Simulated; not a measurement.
## Single-point calculation of CH₃Cl

The run: single-point calculation of CH₃Cl. Method and program: RKS revPBE-D4/def2-TZVPPD.

The geometry is one partner of a complex, in the basis of both. The input adds 3 ghost centres (basis functions without nuclei or electrons, not drawn) at the places of a partner molecule, so the energy is that in the basis of the pair. The geometry comes from this level: PBE0-D4/def2-TZVP.

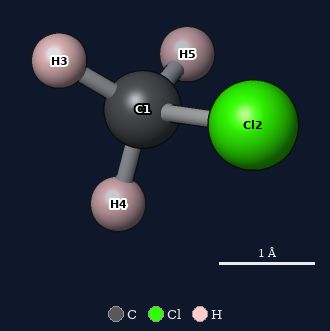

The structure (ball-and-stick view, seen at a tilt; atoms are numbered from 1 in the order of the input). Bond lengths as drawn: C–Cl 1.78 Å and C–H 1.09 Å.

Input:
```yaml
crystal:
  periodic: [false, false, false]
  atoms:
    - {symbol: C, position_ang: [-0.109968, -0.122027, 1.375382]}
    - {symbol: Cl, position_ang: [-1.447053, -0.833372, 0.444114]}
    - {symbol: H, position_ang: [-0.517995, 0.656683, 2.014760]}
    - {symbol: H, position_ang: [0.612792, 0.293835, 0.677363]}
    - {symbol: H, position_ang: [0.342665, -0.908270, 1.974237]}
basis:
  gaussian:
    orbitals: "def2-TZVPPD.json"
    ghost_atoms:
      - {symbol: C, position_ang: [0.353111, 0.293991, -2.175851]}
      - {symbol: N, position_ang: [1.312232, 0.807049, -1.815266]}
      - {symbol: H, position_ang: [-0.545886, -0.187788, -2.494842]}
hamiltonian: {xc: {name: revPBE}, dispersion: d4}
```

Run on 4 threads of Arm Neoverse V1, 23 GiB of memory available, shared host.

Launch command:
```bash
dft run in.yaml --threads 4 --pin off --events-out ev --progress --plain --max-ram 9574MiB
```

Log:
```
Functional definition: revPBE
  name "revPBE"
  cite "Zhang & Yang, Phys. Rev. Lett. 80, 890 (1998) doi:10.1103/PhysRevLett.80.890"
  cite "Perdew, Burke & Ernzerhof, Phys. Rev. Lett. 77, 3865 (1996) doi:10.1103/PhysRevLett.77.3865"
  parameter kappa = 1.245
  parameter beta = 0.06672455060314922
  exchange = pbe_x(kappa = kappa, mu = beta*pi^2/3)
  correlation = pbe_c(beta = beta)
1060 factors; their error is unknown
mean field evaluation 1: about -13601.3745 eV, gradient 4.9e1 eV
mean field evaluation 2: about -13592.4809 eV, gradient 7.2e1 eV
mean field evaluation 4: about -13606.9243 eV, gradient 3.1e0 eV
mean field evaluation 8: about -13606.9431 eV, gradient 3.1e-2 eV
mean field evaluation 16: about -13606.9217 eV, gradient 3.1e-5 eV
mean field -13606.92168505 eV, -500.0451488230 hartree, gradient 3.1e-5 eV, S^2 0.000000; 0 other end points of the search recorded, 0 dependent functions left out
reference -13606.92175106 eV, -500.0451512487 hartree; 13, 13 occupied and 217, 217 virtual orbitals, 1060 factors
Total energy: -13607.11229198 eV, -500.0521534983 hartree
```

Key numbers:

| quantity | value |
| --- | --- |
| outcome | converged |
| total energy | −13607.1123 eV |
| mean-field energy | −13606.9218 eV |
| dispersion energy | −0.1905 eV |
| SCF solution under orbital rotations | stable |
| wall time | 1.3 s (CPU time 4.6 s) |
| peak memory | 0.45 GiB |
